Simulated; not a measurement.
**Quasiparticle gap of In2Se3 (layers cut from the bulk crystal)**

How far does one-shot GW move the PBE gap of In2Se3 (layers cut from the bulk crystal)?

Calculated with an electronic-structure code; PBE, then G0W0 on it, plane waves, PAW.

### Step 1. The starting structure

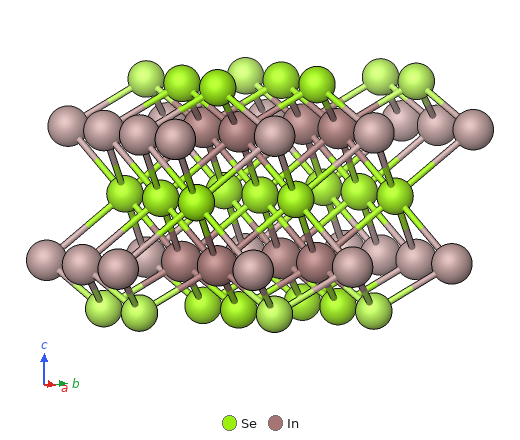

Start, viewed from the side, with the c axis up; selenium green, indium brown. 2×2×1 cells are drawn. Some periodic images of atoms are drawn too.

The cell holds 5 atoms: 3 Se and 2 In. Cell: a = 3.975 Å, b = 3.977 Å, c = 40.000 Å, α = 90.0°, β = 90.0°, γ = 120.0°. It derives from In2Se3. Vacuum lies along c.

The start is a generated structure, not a measured one. At the settings of the band run the largest force is still 0.10 eV/Å. The default PAW set here is soft_2. Its files were made with PBE. The Coulomb interaction is cut off across the vacuum.

### Step 2. Relaxing the structure

A relaxation at this level of theory: leftover forces would pass straight into the levels.

This step: DFT, PBE-D3(BJ), plane waves, PAW.

input.yaml

```yaml
crystal:
  lattice:
    - [3.9754087609, 0.0, 0.0]
    - [-1.9893100269, 3.4440312671, 0.0]
    - [0.0, 0.0, 40.0]
  atoms:
    - { symbol: Se, position: [0.3353769, 0.6688157, 0.4201861116] }
    - { symbol: In, position: [0.66842672, 0.33527139, 0.4532370457] }
    - { symbol: Se, position: [0.00267088, 0.00266269, 0.5] }
    - { symbol: In, position: [0.33691503, 0.67005398, 0.5467629543] }
    - { symbol: Se, position: [0.66996486, 0.33650968, 0.5798138884] }
  periodic: [true, true, false]
kpoints:
  mp_grid: { grid: [6, 6, 1] }
hamiltonian:
  xc: pbe
  dispersion: d3bj
scf:
  occupations: { method: fermi_dirac, width: 0.02 }
relax:
  f_tol: 0.01
  max_steps: 100
  cell: {}
output:
  write_density: true
  write_potential: true
  elf: true
  volumetric_format: npy
```

On the command line:

```
> dft run input.yaml --threads 3 --pin off --max-ram 92160MiB --backend cuda --events-out ev --progress --plain --runs-dir out --devices 1 --max-vram 13GiB  # rebuilt from the run's record
```

Numbers of over 12 decimals in the logs are rounded to 6 here.

Log:

```text
GPUs: using 1 of 1 available (devices: 1).
Engine: dft, x86_64-unknown-linux-gnu
Pseudopotentials: kind: paw
Pseudopotential: Se, paw, valence charge 16, recommended cutoff 420 eV (normal), Se.paw
Pseudopotential: In, paw, valence charge 13, recommended cutoff 420 eV (normal), In.paw
Functional definition: PBE
  parameter kappa = 0.804
  parameter beta = 0.066725
  exchange = pbe_x(kappa = kappa, mu = beta*pi^2/3)
  correlation = pbe_c(beta = beta)
device memory: the entry about to start is reckoned to put 4.8 GiB on a device that reports 32.1 GiB free (of which the cap on the GPU budget leaves the run 13.0 GiB)
GPU FFT provider: cuFFT
GPU libraries: cuBLAS 13.8.2, cuFFT 12.4.0, cuSOLVER 12.3.4
Crystal: 5 atoms, lattice volume = 547.657 Å³
Basis set: ecut = 420 eV, 10825 PW (Γ), exchange–correlation on 54×54×540 points (8 copies of the dense FFT grid, shifted against one another)
Bands: 45, of which v1, the nominal top of the filled ones, is band 37 counted from 1 (36 counted from 0)
Symmetry: 2 space group operations
Space group: P-1 (ITA 2), of the structure as read, at distance tolerance 8.2e-5 Å
k-points: 20 of 36
Non-local potential: Se, projectors of the file, l = 0: 2, l = 1: 2, l = 2: 3, l = 3: 1
Non-local potential: In, projectors of the file, l = 0: 2, l = 1: 2, l = 2: 2, l = 3: 2
PAW form: soft (Blöchl's): semilocal exchange-correlation on the pseudo side does not see the compensation charge
PAW one-centre angular grid: Se, 590 points (default); XC on 64 Gauss nodes
PAW one-centre angular grid: In, 590 points (default); XC on 64 Gauss nodes
Initial density: superposition of atomic densities (neutral atoms: chi_scale 0, normalization atom), corrected by the library's trained network
Initial wavefunctions: pseudopotential atomic-orbital guess
GPU buffer pool allocated for 196830 grid points (all kernels)
GPU transforms: local potential and band sums: pruned to the plane-wave sphere, on 27×27×270
Functional: x = pbe(κ = 0.804, μ = 0.219515), c = pbe(β = 0.066725)
SCF iter   1: F=—  HF=-27606.679953 eV  |F-HF|=—  |Δ(HF+E_count)|=         —  Δρ=6.21e-4  dr2=2.60e-3  ethr=1.77e-3  ⟨swp⟩=14.8  Hψ=5217  notcnv=0  defer=2
preconditioner: auto → Resta (q_TF=auto, 1.954 Å⁻¹)  ε∞=1.6  [insulator: Δε(μ)=0.520 eV  Ē_g=13.851 eV  σ=0.020 eV  W_gap=1.00  n_scr=78 (ndim 8)  ℏωp=10.5 eV  f_vac=0.753  D(μ)=0.00/eV (n_scr^D=0)  ε∞_Penn≈1.6  vacuum switching on, ρ_ref=1.4e-2 e/Å³]
SCF iter   2: F=—  HF=-27606.679204 eV  |F-HF|=—  |Δ(HF+E_count)|=   7.48e-4  Δρ=3.06e-4  dr2=5.01e-4  ethr=3.52e-6  ⟨swp⟩=4.1  Hψ=2702  notcnv=0  defer=44
SCF iter   3: F=—  HF=-27606.679662 eV  |F-HF|=—  |Δ(HF+E_count)|=   4.58e-4  Δρ=1.06e-4  dr2=1.84e-4  ethr=6.77e-7  ⟨swp⟩=3.0  Hψ=1807  notcnv=0  defer=44
SCF iter   4: F=—  HF=-27606.679651 eV  |F-HF|=—  |Δ(HF+E_count)|=   1.13e-5  Δρ=5.68e-5  dr2=5.51e-5  ethr=2.48e-7  ⟨swp⟩=3.9  Hψ=2055  notcnv=0  defer=44
SCF iter   5: F=—  HF=-27606.679948 eV  |F-HF|=—  |Δ(HF+E_count)|=   2.97e-4  Δρ=2.55e-5  dr2=7.05e-6  ethr=7.45e-8  ⟨swp⟩=2.4  Hψ=1132  notcnv=0  defer=44
SCF iter   6: F=—  HF=-27606.679951 eV  |F-HF|=—  |Δ(HF+E_count)|=   3.78e-6  Δρ=1.00e-5  dr2=7.16e-7  ethr=9.53e-9  ⟨swp⟩=3.5  Hψ=1422  notcnv=0  defer=44
SCF iter   7: F=-27606.679952 eV  HF=-27606.679952 eV  |F-HF|=8.84e-8  |Δ(HF+E_count)|=   8.45e-7  Δρ=2.74e-6  dr2=4.23e-8  ethr=1.35e-10  ⟨swp⟩=11.1  Hψ=8143  notcnv=0
SCF 1 converged in 7 iterations: F = -27606.679952 eV  dr2 = 4.23e-8
  greatest PAW one-centre occupation: 1.000 electrons in one spin orbital (limit 2), on the Se atom at site 4 (counted from 0), in its partial waves of l = 2
relax step   1: F+E_penalty+E_count = -27606.67995230 eV  Δ(F+E_penalty+E_count) = +0.000e0 eV  max|allowed force component| = 2.096e-1 eV/Å  Δτ_max = 0.0000 Å  P = +0.050 N/m  Ω = 547.657 Å³  fix = [c, alpha, beta]  reactions: c +0.000 N/m; alpha +0.000, beta +0.000 N/m/rad  (7 SCF iters, dr2 threshold 1.00e-7 eV, accepted)
[...]
relax step   2: F+E_penalty+E_count = -27606.67653407 eV  Δ(F+E_penalty+E_count) = +3.418e-3 eV  max|allowed force component| = 2.556e-1 eV/Å  Δτ_max = 0.0584 Å  P = -0.450 N/m  Ω = 543.254 Å³  energy of the carried Pulay correction = +2.083e-4 eV  fix = [c, alpha, beta]  (6 SCF iters, dr2 threshold 5.00e-7 eV, rejected (line search))
[...]
relax step   3: F+E_penalty+E_count = -27606.68601479 eV  Δ(F+E_penalty+E_count) = -6.062e-3 eV  max|allowed force component| = 2.681e-3 eV/Å  Δτ_max = 0.0230 Å  P = -0.077 N/m  Ω = 545.015 Å³  energy of the carried Pulay correction = +1.246e-4 eV  fix = [c, alpha, beta]  reactions: c -0.000 N/m; alpha -0.000, beta -0.000 N/m/rad  (10 SCF iters, accepted)
[...]
relax step   4: F+E_penalty+E_count = -27606.68608619 eV  Δ(F+E_penalty+E_count) = -7.140e-5 eV  max|allowed force component| = 6.282e-4 eV/Å  Δτ_max = 0.0020 Å  P = -0.016 N/m  Ω = 544.439 Å³  energy of the carried Pulay correction = +1.519e-4 eV  fix = [c, alpha, beta]  reactions: c +0.000 N/m; alpha -0.000, beta -0.000 N/m/rad  (6 SCF iters, dr2 threshold 6.58e-9 eV, accepted)
[...]
relax step   5: F+E_penalty+E_count = -27606.68592556 eV  Δ(F+E_penalty+E_count) = +1.606e-4 eV  max|allowed force component| = 6.012e-4 eV/Å  Δτ_max = 0.0000 Å  P = -0.016 N/m  Ω = 544.439 Å³  fix = [c, alpha, beta]  reactions: c +0.000 N/m; alpha -0.000, beta -0.000 N/m/rad  stress off target by 1.77e-2 N/m on what of the cell is left free  SCF on the basis re-selected at this cell (its energy is not comparable with the rows above)  (6 SCF iters)
basis re-selected at this cell: Δ(F+E_penalty+E_count) = +1.606e-4 eV, ΔP = +0.000 N/m vs the last step (what re-selecting the basis moved, of the pressure what is left beyond the Pulay correction that the steps carried, after the strain that the cell walked since its last selection, with what the two solves' SCF thresholds leave and, on support functions, any second-order correction that the steps lacked; it is no m [...]
SCF converged after 6 iterations
Free energy (F): -27606.685926 eV
Harris-Foulkes:  -27606.685926 eV  (|F-HF|=1.16e-10)
Internal energy: -27606.685925 eV  (E = F + TS)
E sigma→0 (E₀):  -27606.685925 eV
Entropy (-TS):   -0.000001 eV (-0.000 meV/atom)
Fermi energy:    -5.915788 eV
--- Per-component energies (eV) ---
  E_band       = -2237.990727
  E_kinetic    = 842.083075
  E_local      = -271700.140176  (includes V_loc(G=0)·N_el)
  E_nonlocal   = -1050.810437
  E_hartree    = 135058.855635
  E_xc         = -741.772730
  E_vxc        = -491.448223  (∫ρ·V_xc dr)
  E_paw        = -14047.451387  (= ΣΔE_a)
  E_vpaw       = 44.615363  (= ΣTr[D̂ρ^β])
  E_aug_tail   = -0.001742  (compensation charges beyond the density's cutoff)
  E_ewald      = 124033.941010
  E_disp       = -1.389173  (pairwise vdW)
  E_smearing   = -0.000001  (= −TS)
  E_closure    = -0.000000  (closes the sum)
  Σ components = -27606.685926   (vs F -27606.685926, Δ=0.00e0)
--- Forces (eV/Å), atoms counted from 1 ---
  atom   1  Se     0.00008172     0.00009963     0.00060123
  atom   2  In     0.00012259     0.00011544     0.00038389
  atom   3  Se     0.00000000     0.00000000     0.00000000
  atom   4  In    -0.00012259    -0.00011544    -0.00038389
  atom   5  Se    -0.00008172    -0.00009963    -0.00060123
  max |Σ_I F_I| component: 0.00e0 eV/Å
--- 2D stress c σ (N/m, compression-positive) ---
       -0.014975       0.001175       0.000000
        0.001175      -0.017233       0.000000
        0.000000       0.000000      -0.000000
  P = ½ c Tr σ = -0.0161 N/m
--- Band table (eV; the first three rows and the last of 20) ---
  k-point 0: bands = [... 33 lower, -6.2915, -6.2912, -6.1995, -6.1989, -4.6428, -3.3210, -2.8536, -0.9567, ... 4 higher]
  k-point 1: bands = [... 33 lower, -7.0990, -6.6509, -6.5839, -6.1570, -3.6658, -3.3725, -1.8352, -0.9401, ... 4 higher]
  k-point 2: bands = [... 33 lower, -7.5168, -7.1035, -6.5182, -6.2920, -5.0493, -3.1065, -2.0784, -0.4149, ... 4 higher]
  k-point 19: bands = [... 33 lower, -7.9545, -7.3300, -6.4664, -6.3778, -5.6891, -3.3602, -2.2095, -0.6078, ... 4 higher]
  the weakly bound empty levels are not read free of the cell's end (no_gap_told)
--- Relaxed structure (4 steps of the walk, 3 accepted, 1 SCFs on fresh bases) ---
  F+E_penalty+E_count = -27606.68592556 eV   max|allowed force component| = 6.012e-4 eV/Å   (the final SCF, on the basis selected at the relaxed cell)
  cell:  # Å, volume = 544.4392 Å³
    - [3.964324, 0.000827312, 0]
    - [-1.983046, 3.432954, 0]
    - [0, 0, 40.0]
  atoms:
    - { symbol: Se, position: [0.335921, 0.669266, 0.419575] }
    - { symbol: In, position: [0.669242, 0.335925, 0.453446] }
    - { symbol: Se, position: [0.00267088, 0.00266269, 0.500000] }
    - { symbol: In, position: [0.336099, 0.669400, 0.546554] }
    - { symbol: Se, position: [0.669421, 0.336059, 0.580425] }
```

Run time: 40 s. Hardware: 1 × NVIDIA H100 80GB HBM3 (shared by 6 runs) with 3 threads of AMD EPYC 7R13 (Zen 3), shared host; peak memory 1.1 GiB; 87 s of CPU time.

The steps of the relaxation:

```csv
step,energy less that of the first step (eV),largest force component (eV/Å),volume (Å³)
1,0.0000,0.2096,547.66
2,0.0034,0.2556,543.25
3,-0.0061,0.0027,545.01
4,-0.0061,0.0006,544.44
5*,-0.0060,0.0006,544.44
```

Relaxation steps marked * repeat the geometry before them on a plane-wave basis chosen anew for their cell, so energy and pressure can jump there. Relaxation step 2 was tried and not accepted.

Forces are held to the 2 operations that the run works with; a distortion that breaks them can't arise in this run.

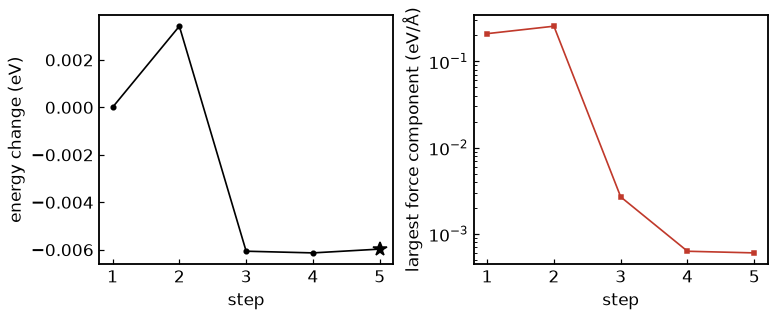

Energy and largest force along the relaxation. Stars mark steps on a basis chosen anew.

```csv
cell as run,before,after,change
a (Å),3.975,3.964,-0.3 %
b (Å),3.977,3.965,-0.3 %
γ (°),120.01,120.00,-0.0 %
```

The atoms that moved most (Å, along periodic axes as changes of fractional coordinates times the final cell, across vacuum about the mean position):

```csv
atom,dx,dy,dz,length
Se5,-0.001,-0.002,0.024,0.025
Se1,0.001,0.002,-0.024,0.025
In2,0.002,0.002,0.008,0.009
In4,-0.002,-0.002,-0.008,0.009
```

Final coordinates:

```xyz
5
Lattice="3.9643 0.0008 0.0000 -1.9830 3.4330 0.0000 0.0000 0.0000 40.0000" Properties=species:S:1:pos:R:3
Se    0.0045    2.2978   16.7830
In    1.9869    1.1538   18.1379
Se    0.0053    0.0091   20.0000
In    0.0050    2.2983   21.8621
Se    1.9874    1.1542   23.2170
```

### Step 3. Bands along the symmetry lines

The cheap functional maps the bands first; the places of the edges decide which points the dearer methods must see.

This step: DFT, PBE, plane waves, PAW.

The cell differs from the one that the last finished run ended in (c 40.000 → 36.100 Å).

input.yaml

```yaml
crystal:
  lattice:
    - [3.964323945, 0.0008273117, 0.0]
    - [-1.9830464137, 3.4329536581, 0.0]
    - [0.0, 0.0, 36.1]
  atoms:
    - { symbol: Se, position: [0.3359206535, 0.6692659313, 0.4108861016] }
    - { symbol: In, position: [0.669242487, 0.335924984, 0.4484169093] }
    - { symbol: Se, position: [0.002670878, 0.002662688, 0.5] }
    - { symbol: In, position: [0.336099269, 0.669400392, 0.5515830907] }
    - { symbol: Se, position: [0.6694211025, 0.3360594447, 0.5891138984] }
  periodic: [true, true, false]
kpoints:
  mp_grid: { grid: [6, 6, 1] }
  band_path:
    path:
      - [0, 0, 0]
      - [0.5, 0, 0]
      - [0.3333333333333, 0.3333333333333, 0]
      - [0, 0, 0]
    npoints: 10
hamiltonian:
  xc: pbe
scf:
  occupations: { method: fermi_dirac, width: 0.02 }
  n_extra_bands: 5
output:
  eigenvalues: true
  forces: true
  stress: true
  write_density: true
  write_potential: true
  elf: true
  volumetric_format: npy
```

Log:

```text
[...]
GPUs: using 1 of 1 available (devices: 1).
[...]
GPU FFT provider: cuFFT
GPU libraries: cuBLAS 13.8.2, cuFFT 12.4.0, cuSOLVER 12.3.4
Crystal: 5 atoms, lattice volume = 491.356 Å³
Basis set: ecut = 420 eV, 9721 PW (Γ), exchange–correlation on 54×54×486 points (8 copies of the dense FFT grid, shifted against one another)
Bands: 42, of which v1, the nominal top of the filled ones, is band 37 counted from 1 (36 counted from 0)
Symmetry: 2 space group operations
[...]
k-points: 20 of 36
[...]
GPU buffer pool allocated for 177147 grid points (all kernels)
[...]
SCF iter   1: F=—  HF=-27605.297820 eV  |F-HF|=—  |Δ(HF+E_count)|=         —  Δρ=6.59e-4  dr2=2.88e-3  ethr=1.77e-3  ⟨swp⟩=15.7  Hψ=4760  notcnv=0
[...]
SCF iter   7: F=-27605.296772 eV  HF=-27605.296772 eV  |F-HF|=6.76e-8  |Δ(HF+E_count)|=   4.95e-7  Δρ=2.01e-6  dr2=4.86e-8  ethr=1.35e-10  ⟨swp⟩=21.9  Hψ=8092  notcnv=0
SCF 1 converged in 7 iterations: F = -27605.296772 eV  dr2 = 4.86e-8
  Residual-converged pass: ⟨swp⟩=1.2  Hψ=925  notcnv=0  max |occ|·‖R‖ = 7.0e-9 eV (tolerance 1.0e-8 eV)  dr2=4.86e-8  dr2_onsite=6.05e-9  max |Δocc| = 1.9e-14
[...]
NSCF: frozen V_eff on 31 k-points
WARN: The input density's exchange-correlation potential varies sharply where the density is thin. Do not read a vacuum level from v_tot or v_xc, or from such a field of the output density. On a cell that repeats whose density bears no net charge and no dipole along the vacuum's axis use v_es (v_loc + v_h of the components); under efield.dipole_correction with no amplitude use v_es + v_field, which holds any external [...]
SCF converged after 7 iterations
Free energy (F): -27605.296772 eV
[...]
Internal energy: -27605.296771 eV  (E = F + TS)
E sigma→0 (E₀):  -27605.296771 eV
Entropy (-TS):   -0.000001 eV (-0.000 meV/atom)
Fermi energy:    -5.915875 eV
[...]
--- Forces (eV/Å), atoms counted from 1 ---
  atom   1  Se     0.00008014     0.00009752    -0.10146165
  atom   2  In     0.00012395     0.00011741    -0.06623010
  atom   3  Se     0.00000000     0.00000000     0.00000000
  atom   4  In    -0.00012395    -0.00011741     0.06623010
  atom   5  Se    -0.00008014    -0.00009752     0.10146165
  max |Σ_I F_I| component: 1.39e-17 eV/Å
--- 2D stress c σ (N/m, compression-positive) ---
        1.716028       0.001173       0.000000
        0.001173       1.713773       0.000000
        0.000000       0.000000       0.000000
  P = ½ c Tr σ = 1.7149 N/m
--- Band table (eV; the first three rows and the last of 20) ---
  k-point 0: bands = [... 33 lower, -6.2916, -6.2912, -6.1995, -6.1990, -4.6429, -3.3210, -2.8537, -0.9569, ... 1 higher]
  k-point 1: bands = [... 33 lower, -7.0991, -6.6509, -6.5839, -6.1571, -3.6659, -3.3726, -1.8353, -0.9402, ... 1 higher]
  k-point 2: bands = [... 33 lower, -7.5168, -7.1036, -6.5182, -6.2920, -5.0494, -3.1066, -2.0785, -0.4149, ... 1 higher]
  k-point 19: bands = [... 33 lower, -7.9546, -7.3301, -6.4664, -6.3778, -5.6892, -3.3602, -2.2096, -0.6078, ... 1 higher]
```

The job ended after 14 s (1 × NVIDIA H100 80GB HBM3 (shared by 6 runs) with 3 threads; peak memory 1.2 GiB).

Reading the cycles: dr2 is the Hartree energy of the density residual (eV), the measure of convergence; HF is the Harris–Foulkes estimate of the energy, which meets the free energy F at convergence.

This step gave:

| Quantity | Value |
| --- | --- |
| filled bands | 37 |
| gap | 0.4634 eV |
| valence top at | k = (0.150, 0.000, 0.000) |
| conduction bottom at | M |
| least direct gap | 0.6886 eV |
| cell height | 36.1 Å |
| thickness between outer atoms | 6.434 Å |
| ionisation potential (top face) | 6.153 eV |
| electron affinity (top face) | 5.689 eV |

The gap is indirect, with the least direct gap 0.23 eV higher.

The electronic bands at the labelled points (eV, zero at the top of the highest nominally filled band):

```csv
point,band 34,band 35,band 36,band 37,band 38,band 39,band 40,band 41
Γ,-0.14,-0.14,-0.05,-0.05,1.51,2.83,3.30,5.20
M,-1.80,-1.18,-0.31,-0.23,0.46,2.79,3.94,5.54
K,-2.52,-1.08,-1.08,-0.67,2.31,2.31,4.92,6.43
Γ,-0.14,-0.14,-0.05,-0.05,1.51,2.83,3.30,5.20
```

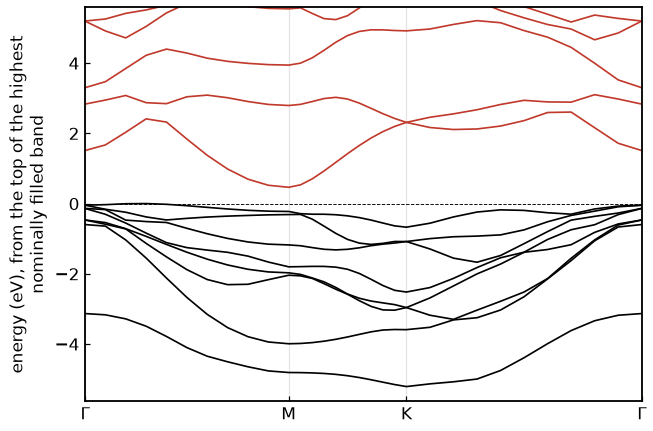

Electronic bands along the path; lines of filled and empty bands in two colours.

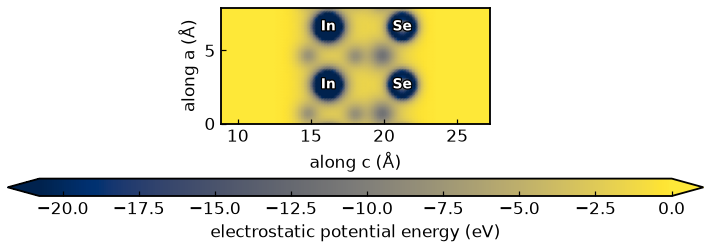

Electrostatic potential energy in the ca plane at fractional y = 0.336, with atoms of In and Se within 0.2 Å of it. With pseudopotentials it is smooth inside the atoms' cores, unlike the true potential. The far vacuum is left out of the map.

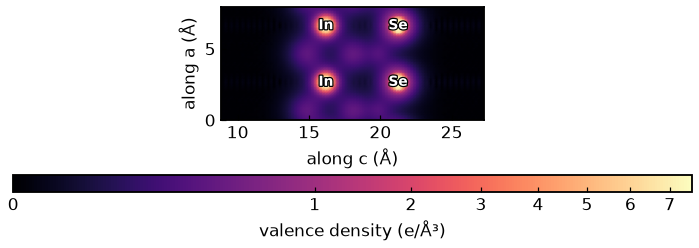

Valence density in the ca plane at fractional y = 0.336, with atoms of In and Se within 0.2 Å of it. It is the smooth field of the valence electrons, not physical close to the nuclei. The colour scale is stretched toward low values. The far vacuum is left out of the map.

(Part 1 of 2 ends here.)

[Paths, hosts, dates, memory and timing lines, banners, echoed tables and standing remarks are left out of the program output.]

[Logs are printed without paths, hosts, clocks, repeated set-up lines and the standing remarks that a program may print on its own settings, such as how far it seeks lower states.]

[Runs of the session that timed out or met a known fault of the program may be left out.]

[Cells called generated may have been cut or substituted from an entry of the Crystallography Open Database or the Materials Project.]

[Hosts, paths, dates, database ids (printed as entryN), source tags and the programs' standing remarks are cut or masked in the printed files.]
